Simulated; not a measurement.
# Ce (Fm-3m) at temperature and pressure, part 2 of 4

Wanted: expansion, heat capacity and stiffness of Ce along isobars.

DFT PBE, scalar-relativistic, plane waves, PAW.

So far. Step 2 (A first coarse run): The start is under -6.4 GPa at this level and looks like a metal on this mesh.

### Step 4. A second relaxation

The relaxation is run once more from where the first one ended, as the script does after a large change of volume or of the gap, with mesh and occupations reviewed.

input.yaml

```yaml
crystal:
  lattice:
    - [0.0, 2.3659351618, 2.3659351618]
    - [2.3659351618, 0.0, 2.3659351618]
    - [2.3659351618, 2.3659351618, 0.0]
  atoms:
    - { symbol: Ce, position: [0.0, 0.0, 0.0] }
kpoints:
  mp_grid: { grid: [16, 16, 16] }
hamiltonian:
  xc: pbe
scf:
  occupations: { method: gaussian, width: 0.1 }
output:
  forces: true
  stress: true
  eigenvalues: true
  write_density: true
  write_potential: true
  elf: true
  volumetric_format: npy
relax:
  adjacent_minimum: "off"
  f_tol: 0.005
  max_steps: 80
  cell: { stress_tol: 0.05 }
```

The run is started by

```sh
> dft run input.yaml --threads 4 --pin off --max-ram 8192MiB --backend cpu --events-out ev --progress --plain --runs-dir out
```

Numbers of over 12 decimals in the logs are rounded to 6 here.

Log:

```text
[...]
Crystal: 1 atoms, lattice volume = 26.487 Å³
Basis set: ecut = 420 eV, 531 PW (Γ), exchange–correlation on 48×48×48 points (8 copies of the dense FFT grid, shifted against one another)
Bands: 16, of which v1, the nominal top of the filled ones, is band 6 counted from 1 (5 counted from 0)
Symmetry: 48 space group operations
[...]
k-points: 145 of 4096
[...]
SCF iter   1: F=—  HF=-6575.595653 eV  |F-HF|=—  |Δ(HF+E_count)|=         —  Δρ=1.10e-2  dr2=2.09e-2  ethr=1.77e-3  ⟨swp⟩=5.6  Hψ=13015  notcnv=0
[...]
SCF iter   6: F=-6575.601470 eV  HF=-6575.601470 eV  |F-HF|=1.27e-9  |Δ(HF+E_count)|=   7.80e-9  Δρ=4.65e-6  dr2=3.28e-9  ethr=6.42e-10  ⟨swp⟩=10.6  Hψ=13794  notcnv=0
SCF 1 converged in 6 iterations: F = -6575.601470 eV  dr2 = 3.28e-9
[...]
relax step   1: F+E_penalty+E_count = -6575.60146997 eV  Δ(F+E_penalty+E_count) = +0.000e0 eV  max|allowed force component| = 0.000e0 eV/Å  Δτ_max = 0.0000 Å  P = -0.021 GPa  Ω = 26.487 Å³  (6 SCF iters, dr2 threshold 1.00e-7 eV, accepted)
[...]
SCF iter   7: F=-6575.601470 eV  HF=-6575.601470 eV  |F-HF|=1.82e-12  |Δ(HF+E_count)|=  1.82e-12  Δρ=1.19e-10  dr2=2.55e-18  ethr=1.00e-12  ⟨swp⟩=3.0  Hψ=6657  notcnv=0
SCF 2 converged in 7 iterations: F = -6575.601470 eV  dr2 = 2.55e-18
relax step   2: F+E_penalty+E_count = -6575.60146998 eV  Δ(F+E_penalty+E_count) = -1.013e-9 eV  max|allowed force component| = 0.000e0 eV/Å  Δτ_max = 0.0000 Å  P = -0.021 GPa  Ω = 26.487 Å³  stress off target by 2.06e-2 GPa  SCF on the basis re-selected at this cell (its energy is not comparable with the rows above)  (7 SCF iters)
basis re-selected at this cell: Δ(F+E_penalty+E_count) = -1.013e-9 eV, ΔP = +0.000 GPa vs the last step (what re-selecting the basis moved, of the pressure what is left beyond the Pulay correction that the steps carried, after the strain that the cell walked since its last selection, with what the two solves' SCF thresholds leave and, on support functions, any second-order correction that the steps lacked; it is no measure of the basis error at this ecutwfc). This SCF's stress stands 2.06e-2 GPa from its target on what of the cell is left free (relax.cell.stress_tol is 5.00e-2 GPa) and its largest allowed force component is 0.00e0 eV/Å (relax.f_tol is 5.00e-3 eV/Å): [rest of the remark cut]
SCF converged after 7 iterations
Free energy (F): -6575.601470 eV
[...]
Internal energy: -6575.589839 eV  (E = F + TS)
E sigma→0 (E₀):  -6575.595654 eV
Entropy (-TS):   -0.011631 eV (-11.631 meV/atom)
Fermi energy:    16.390071 eV
[...]
--- Stress (GPa, compression-positive) ---
       -0.020580      -0.000000       0.000000
       -0.000000      -0.020580      -0.000000
        0.000000       0.000000      -0.020580
  P = ⅓ Tr σ = -0.0206 GPa (-0.206 kbar)
--- Band table (eV; the first three rows and the last of 145) ---
  k-point 0: bands = [... 2 lower, 0.4345, 0.4345, 13.4894, 16.1628, 16.7570, 16.7570, 16.7570, 17.5166, ... 6 higher]
  k-point 1: bands = [... 2 lower, 0.4200, 0.4200, 13.6678, 16.1131, 16.7414, 16.7635, 16.7635, 17.4050, ... 6 higher]
  k-point 2: bands = [... 2 lower, 0.3792, 0.3792, 14.1267, 16.0153, 16.6961, 16.7831, 16.7831, 17.2380, ... 6 higher]
  k-point 144: bands = [... 2 lower, -1.4742, -0.6940, 15.1815, 16.4192, 16.4192, 16.5941, 17.0583, 17.0583, ... 6 higher]
--- Relaxed structure (1 steps of the walk, 1 accepted, 1 SCFs on fresh bases) ---
[...]
cell:  # Å, volume = 26.4874 Å³
    - [0.0, 2.3659351618, 2.3659351618]
    - [2.3659351618, 0.0, 2.3659351618]
    - [2.3659351618, 2.3659351618, 0.0]
  atoms:
    - { symbol: Ce, position: [0.0, 0.0, 0.0] }
```

Run time: 1.8 s. Hardware: 4 threads of Arm Neoverse V2, shared host; peak memory 0.37 GiB.

Little changed from the start: no atom moved by 0.005 Å and no cell edge by 0.1 %.

This step gave:

```
pressure : -0.02058 GPa
```

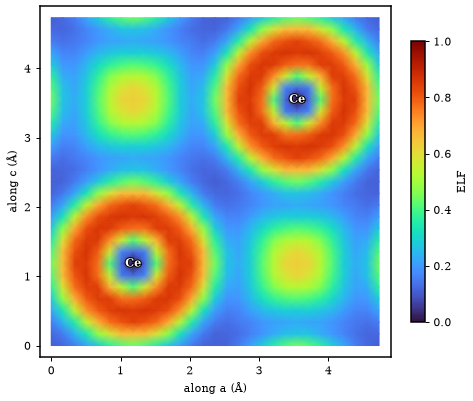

ELF in the ac plane of the conventional cell at fractional y = 0.000, with atoms of Ce within 0.2 Å of it. It is the smooth field of the valence electrons, not physical close to the nuclei. The map starts off the cell's origin, so that atoms lie inside it.

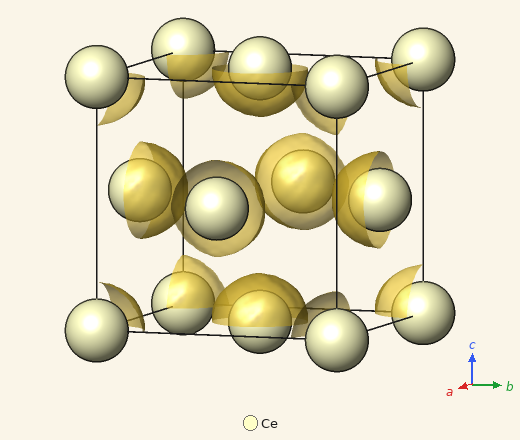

Surface of ELF = 0.79.

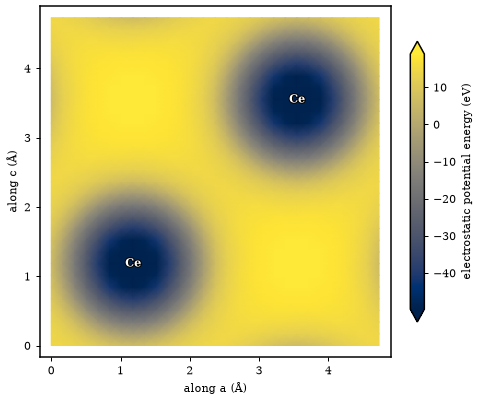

Electrostatic potential energy in the ac plane of the conventional cell at fractional y = 0.000, with atoms of Ce within 0.2 Å of it. With pseudopotentials it is smooth inside the atoms' cores, unlike the true potential. The map starts off the cell's origin, so that atoms lie inside it.

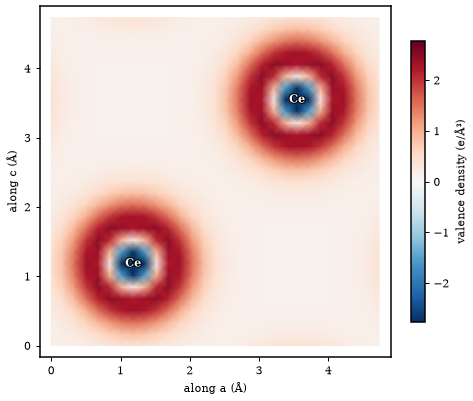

Valence density in the ac plane of the conventional cell at fractional y = 0.000, with atoms of Ce within 0.2 Å of it. It is the smooth field of the valence electrons, not physical close to the nuclei. The map starts off the cell's origin, so that atoms lie inside it.

### Step 5. Relaxing to small residual forces and stress

The relaxation is repeated with tighter thresholds on force and stress, since phonons are sensitive to what is left; a change of mesh or smearing in the input moves the cell too.

input.yaml, the sections that differ from step 4:

```yaml
scf:
  occupations: { method: methfessel_paxton, width: 0.2 }
output:
  forces: true
  stress: true
  eigenvalues: true
relax:
  adjacent_minimum: "off"
  f_tol: 0.001
  max_steps: 60
  cell: { stress_tol: 0.01 }
# crystal, kpoints, hamiltonian: as in step 4
```

Log:

```text
[...]
Crystal: 1 atoms, lattice volume = 26.487 Å³
Basis set: ecut = 420 eV, 531 PW (Γ), exchange–correlation on 48×48×48 points (8 copies of the dense FFT grid, shifted against one another)
Bands: 16, of which v1, the nominal top of the filled ones, is band 6 counted from 1 (5 counted from 0)
Symmetry: 48 space group operations
[...]
k-points: 145 of 4096
[...]
k-point 144: bands = [... 2 lower, -1.4273, -0.6416, 15.2316, 16.4675, 16.4675, 16.6412, 17.1063, 17.1063, ... 6 higher]
--- Relaxed structure (3 steps of the walk, 3 accepted, 1 SCFs on fresh bases) ---
[...]
cell:  # Å, volume = 26.4051 Å³
    - [0, 2.363484, 2.363484]
    - [2.363484, 0, 2.363484]
    - [2.363484, 2.363484, 0]
  atoms:
    - { symbol: Ce, position: [0.0, 0.0, 0.0] }
[key lines of the parts left out:]
SCF converged after 4 iterations
Free energy (F): -6575.593440 eV
Fermi energy:    16.442556 eV
P = ⅓ Tr σ = 0.0001 GPa (0.001 kbar)
```

It took 3.2 s on 4 threads; peak memory 0.35 GiB; 11 s of CPU time.

Step by step:

```
step  energy less that of the first step (eV)  largest force component (eV/Å)  pressure (GPa)  volume (Å³)
   1                                   0.0000                          0.0000           -0.12        26.49
   2                                   0.0000                          0.0000           -0.02        26.42
   3                                   0.0000                          0.0000            0.00        26.41
  4*                                   0.0000                          0.0000            0.00        26.41
```

Relaxation steps marked * repeat the geometry before them on a plane-wave basis chosen anew for their cell, so energy and pressure can jump there.

```
conventional cell, symmetrised  before  after  change
                         a (Å)   4.732  4.727  -0.1 %
                         b (Å)   4.732  4.727  -0.1 %
                         c (Å)   4.732  4.727  -0.1 %
              volume (Å³/atom)   26.49  26.41  -0.3 %
```

The relaxed structure:

```cif
data_structure
_symmetry_space_group_name_H-M 'P 1'
_symmetry_Int_Tables_number 1
_cell_length_a 3.3425
_cell_length_b 3.3425
_cell_length_c 3.3425
_cell_angle_alpha 60.000
_cell_angle_beta 60.000
_cell_angle_gamma 60.000
_cell_volume 26.41
loop_
_atom_site_label
_atom_site_type_symbol
_atom_site_fract_x
_atom_site_fract_y
_atom_site_fract_z
_atom_site_occupancy
Ce1 Ce 0.00000 0.00000 0.00000 1
```

This step gave:

* pressure: 1.41e-4 GPa
* volume per atom: 26.41 Å³

The residual pressure is 1.4e-4 GPa, small enough for phonons.

### Step 6. Relaxation under pressure, pressure 5 GPa

The study at pressure needs a start near its own equilibrium, so the cell is first relaxed to that pressure.

input.yaml, the sections that differ from step 5:

```yaml
crystal:
  lattice:
    - [0.0, 2.363483888, 2.363483888]
    - [2.363483888, 0.0, 2.363483888]
    - [2.363483888, 2.363483888, 0.0]
  atoms:
    - { symbol: Ce, position: [0.0, 0.0, 0.0] }
output:
  forces: true
  stress: true
  eigenvalues: true
  write_density: true
  write_potential: true
  elf: true
  volumetric_format: npy
relax:
  adjacent_minimum: "off"
  f_tol: 0.001
  max_steps: 60
  cell: { stress_tol: 0.05, p_target: 5.0 }
# kpoints, hamiltonian, scf: as in step 5
```

Log:

```text
[...]
Crystal: 1 atoms, lattice volume = 26.405 Å³
Basis set: ecut = 420 eV, 531 PW (Γ), exchange–correlation on 48×48×48 points (8 copies of the dense FFT grid, shifted against one another)
Bands: 16, of which v1, the nominal top of the filled ones, is band 6 counted from 1 (5 counted from 0)
Symmetry: 48 space group operations
[...]
k-points: 145 of 4096
[...]
SCF iter   1: F=—  HF=-6579.488308 eV  |F-HF|=—  |Δ(HF+E_count)|=         —  Δρ=2.58e-1  dr2=1.14e1  ethr=3.10e-3  ⟨swp⟩=5.2  Hψ=12062  notcnv=0
[...]
SCF iter  10: F=-6575.593440 eV  HF=-6575.593440 eV  |F-HF|=5.30e-8  |Δ(HF+E_count)|=   3.19e-6  S|Δr|=    0.00e0  Δρ=2.46e-5  dr2=8.51e-8  ethr=8.33e-10  ⟨swp⟩=8.2  Hψ=15231  notcnv=0
SCF 1 converged in 10 iterations: F = -6575.593440 eV  dr2 = 8.51e-8
[...]
relax step   1: F+E_penalty+E_count = -6575.59343989 eV  Δ(F+E_penalty+E_count) = +0.000e0 eV  max|allowed force component| = 0.000e0 eV/Å  Δτ_max = 0.0000 Å  P = +0.001 GPa  Ω = 26.405 Å³  (10 SCF iters, dr2 threshold 1.00e-7 eV, accepted)
Crystal: 1 atoms, lattice volume = 23.636 Å³
Basis set: ecut = 420 eV, 459 PW (Γ), exchange–correlation on 48×48×48 points (8 copies of the dense FFT grid, shifted against one another)
[...]
SCF iter   6: F=-6575.549566 eV  HF=-6575.549566 eV  |F-HF|=2.73e-12  |Δ(HF+E_count)|=   1.34e-8  S|Δr|=    0.00e0  Δρ=1.51e-6  dr2=1.46e-10  ethr=8.33e-10  ⟨swp⟩=9.9  Hψ=13669  notcnv=0
SCF 2 converged in 6 iterations: F = -6575.549566 eV  dr2 = 1.46e-10
relax step   2: F+E_penalty+E_count = -6575.54956614 eV  Δ(F+E_penalty+E_count) = +4.387e-2 eV  max|allowed force component| = 0.000e0 eV/Å  Δτ_max = 0.0000 Å  P = +5.601 GPa  Ω = 23.636 Å³  energy of the carried Pulay correction = +1.372e-4 eV  (6 SCF iters, dr2 threshold 1.00e-7 eV, accepted)
Crystal: 1 atoms, lattice volume = 23.905 Å³
[...]
SCF iter   5: F=-6575.558375 eV  HF=-6575.558375 eV  |F-HF|=2.00e-10  |Δ(HF+E_count)|=   3.09e-8  S|Δr|=    0.00e0  Δρ=4.63e-6  dr2=1.83e-9  ethr=8.33e-10  ⟨swp⟩=8.5  Hψ=12277  notcnv=0
SCF 3 converged in 5 iterations: F = -6575.558375 eV  dr2 = 1.83e-9
relax step   3: F+E_penalty+E_count = -6575.55837542 eV  Δ(F+E_penalty+E_count) = -8.809e-3 eV  max|allowed force component| = 0.000e0 eV/Å  Δτ_max = 0.0000 Å  P = +4.912 GPa  Ω = 23.905 Å³  energy of the carried Pulay correction = +1.232e-4 eV  (5 SCF iters, dr2 threshold 1.00e-7 eV, accepted)
[...]
relax step   4: F+E_penalty+E_count = -6575.55730784 eV  Δ(F+E_penalty+E_count) = +1.068e-3 eV  max|allowed force component| = 0.000e0 eV/Å  Δτ_max = 0.0000 Å  P = +4.999 GPa  Ω = 23.870 Å³  energy of the carried Pulay correction = +1.250e-4 eV  (4 SCF iters, dr2 threshold 1.92e-8 eV, accepted)
[...]
SCF iter   5: F=-6575.557137 eV  HF=-6575.557137 eV  |F-HF|=1.82e-12  |Δ(HF+E_count)|=  6.37e-12  S|Δr|=    0.00e0  Δρ=9.49e-8  dr2=9.82e-13  ethr=1.00e-12  ⟨swp⟩=6.1  Hψ=8090  notcnv=0
SCF 5 converged in 5 iterations: F = -6575.557137 eV  dr2 = 9.82e-13
relax step   5: F+E_penalty+E_count = -6575.55713718 eV  Δ(F+E_penalty+E_count) = +1.707e-4 eV  max|allowed force component| = 0.000e0 eV/Å  Δτ_max = 0.0000 Å  P = +5.005 GPa  Ω = 23.870 Å³  stress off target by 4.98e-3 GPa  SCF on the basis re-selected at this cell (its energy is not comparable with the rows above)  (5 SCF iters)
[...]
SCF converged after 5 iterations
[...]
Free energy (F): -6575.557137 eV
[...]
Internal energy: -6575.561357 eV  (E = F + TS)
E sigma→0 (E₀):  -6575.558192 eV
Entropy (-TS):   0.004220 eV (4.220 meV/atom)
Fermi energy:    18.401352 eV
[...]
--- Stress (GPa, compression-positive) ---
        5.004979      -0.000000      -0.000000
       -0.000000       5.004979      -0.000000
       -0.000000       0.000000       5.004979
  P = ⅓ Tr σ = 5.0050 GPa (50.050 kbar)
--- Band table (eV; the first three rows and the last of 145) ---
  k-point 0: bands = [... 2 lower, 2.7846, 2.7846, 15.8147, 18.0310, 18.7738, 18.7738, 18.7738, 19.6956, ... 6 higher]
  k-point 1: bands = [... 2 lower, 2.7656, 2.7656, 16.0211, 17.9643, 18.7539, 18.7805, 18.7805, 19.5207, ... 6 higher]
  k-point 2: bands = [... 2 lower, 2.7121, 2.7121, 16.5154, 17.8578, 18.6964, 18.8009, 18.8009, 19.3146, ... 6 higher]
  k-point 144: bands = [... 2 lower, 0.2978, 1.2901, 17.0072, 18.3675, 18.3675, 18.5783, 19.1660, 19.1660, ... 6 higher]
--- Relaxed structure (4 steps of the walk, 4 accepted, 1 SCFs on fresh bases) ---
[...]
cell:  # Å, volume = 23.8703 Å³
    - [0, 2.285297, 2.285297]
    - [2.285297, 0, 2.285297]
    - [2.285297, 2.285297, 0]
  atoms:
    - { symbol: Ce, position: [0.0, 0.0, 0.0] }
```

The job ended after 4.4 s (4 threads; peak memory 0.36 GiB; 16 s of CPU time).

Relaxation path:

```csv
step,energy less that of the first step (eV),largest force component (eV/Å),pressure (GPa),volume (Å³)
1,0.0000,0.0000,0.00,26.41
2,0.0439,0.0000,5.60,23.64
3,0.0351,0.0000,4.91,23.90
4,0.0361,0.0000,5.00,23.87
5*,0.0363,0.0000,5.00,23.87
```

Relaxation steps marked * repeat the geometry before them on a plane-wave basis chosen anew for their cell, so energy and pressure can jump there.

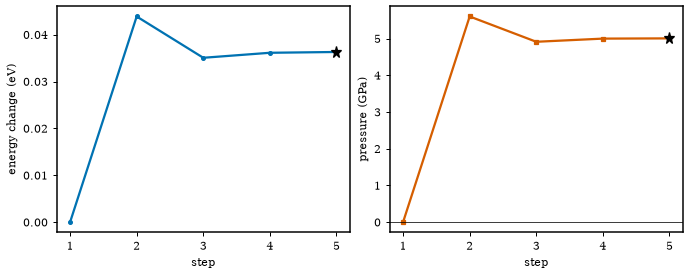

Energy and pressure along the relaxation. Stars mark steps on a basis chosen anew.

```csv
"conventional cell, symmetrised",before,after,change
a (Å),4.727,4.571,-3.3 %
b (Å),4.727,4.571,-3.3 %
c (Å),4.727,4.571,-3.3 %
volume (Å³/atom),26.41,23.87,-9.6 %
```

The relaxed structure:

```xyz
1
Lattice="0.0000 2.2853 2.2853 2.2853 0.0000 2.2853 2.2853 2.2853 0.0000" Properties=species:S:1:pos:R:3 pbc="T T T"
Ce    0.0000    0.0000    0.0000
```

Numbers from this step:

```
pressure        : 5.005 GPa
volume per atom : 23.87 Å³
```

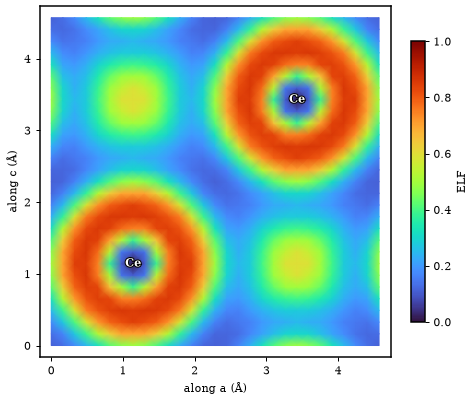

ELF in the ac plane of the conventional cell at fractional y = 0.000, with atoms of Ce within 0.2 Å of it. It is the smooth field of the valence electrons, not physical close to the nuclei. The map starts off the cell's origin, so that atoms lie inside it.

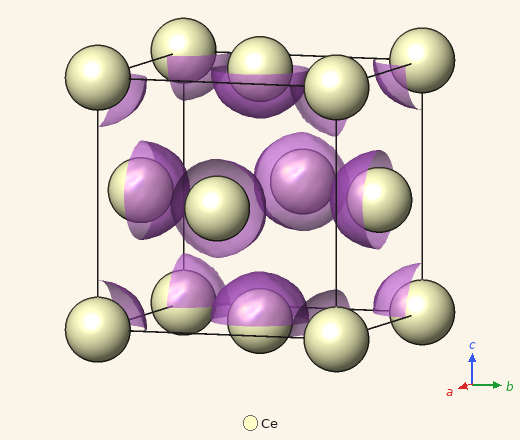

Surface of ELF = 0.79.

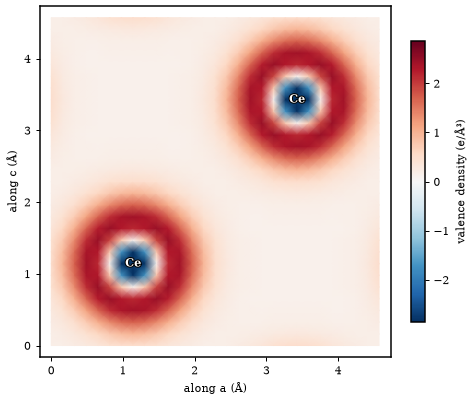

Valence density in the ac plane of the conventional cell at fractional y = 0.000, with atoms of Ce within 0.2 Å of it. It is the smooth field of the valence electrons, not physical close to the nuclei. The map starts off the cell's origin, so that atoms lie inside it.

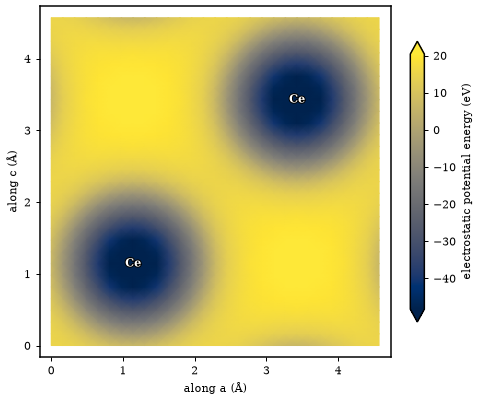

Electrostatic potential energy in the ac plane of the conventional cell at fractional y = 0.000, with atoms of Ce within 0.2 Å of it. With pseudopotentials it is smooth inside the atoms' cores, unlike the true potential. The map starts off the cell's origin, so that atoms lie inside it.

The cell shrank by 9.6 % in volume.

(Part 2 of 4 ends here.)

[Logs are printed without paths, hosts, clocks, repeated set-up lines and the standing remarks that a program may print on its own settings, such as how far it seeks lower states.]

[Hosts, paths, dates, database ids (printed as entryN), source tags and the programs' standing remarks are cut or masked in the printed files.]

[A step with changed settings may run another functional than the one named; its input shows which.]

[Pressures of single members of a volume series are the stress at the run's cutoff; with an incomplete basis they can lie off −dE/dV of the same runs, and they are not shown converged.]
